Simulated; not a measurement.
Two G0W0 runs on Ge3N4 (Fd-3m).

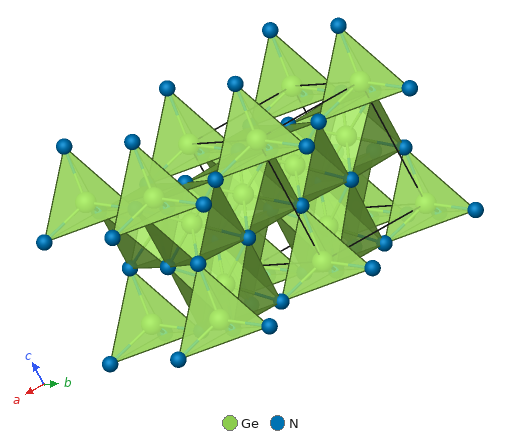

The structure (germanium green, nitrogen blue). 2×1×1 cells are drawn. Some periodic images of atoms are drawn too.

The structure is cubic, space group Fd-3m (No. 227). Conventional cell: a = 8.309 Å, b = 8.309 Å, c = 8.309 Å, α = 90.00°, β = 90.00°, γ = 90.00°. Nearest to Ge lie 6 N at 2.01 Å. Nearest to Ge lie 4 N at 1.92 Å. Nearest to N lie 4 Ge at 1.92 to 2.01 Å. Farther neighbours and most contacts between anions are not listed.

```xyz
14
Lattice="0.0000 4.1546 4.1546 4.1546 0.0000 4.1546 4.1546 4.1546 0.0000" Properties=species:S:1:pos:R:3 pbc="T T T"
Ge    5.1932    5.1932    5.1932
Ge    5.1932    3.1159    3.1159
Ge    3.1159    3.1159    5.1932
Ge    3.1159    5.1932    3.1159
Ge    0.0000    0.0000    0.0000
Ge    2.0773    2.0773    2.0773
N     3.1840    3.1840    3.1840
N     7.2023    5.2613    5.2613
N     5.1251    5.1251    3.1840
N     5.2613    7.2023    5.2613
N     3.1840    5.1251    5.1251
N     7.2023    7.2023    7.2023
N     5.1251    3.1840    5.1251
N     5.2613    5.2613    7.2023
```

The cell and positions come from the Crystallography Open Database and are kept as given unless a step says otherwise. This is not the form that Ge3N4 usually takes at ambient conditions.

The first (start PBE, 4×4×4 mesh, 598 empty bands, screening to 150 eV, PAW set soft_1 files; 1 × NVIDIA H100 80GB HBM3 (shared by 6 runs) with 3 threads of AMD EPYC 7R13 (Zen 3), shared host) gave, on its mesh: starting gap 1.89 eV, G0W0 gap 2.94 eV, RPA ε∞ (mean) 7.04, 84 s.

Question: The second changes start from PBE to PBE with 40 % exact exchange. What does it give?

It gave: starting gap 5.20 eV, G0W0 gap 4.01 eV, RPA ε∞ (mean) 4.39, 2.3 min. The G0W0 gap moves by +1.07 eV, +3.31 eV from the start and −2.24 eV from the correction.

Limits: not at the basis limit; no spin-orbit coupling.

[Paths, hosts, dates, memory and timing lines, banners, echoed tables and standing remarks are left out of the program output.]

[Logs are printed without paths, hosts, clocks, repeated set-up lines and the standing remarks that a program may print on its own settings, such as how far it seeks lower states.]

[Runs of the session that timed out or met a known fault of the program may be left out.]

[Cells called generated may have been cut or substituted from an entry of the Crystallography Open Database or the Materials Project.]

[Hosts, paths, dates, database ids (printed as entryN), source tags and the programs' standing remarks are cut or masked in the printed files.]
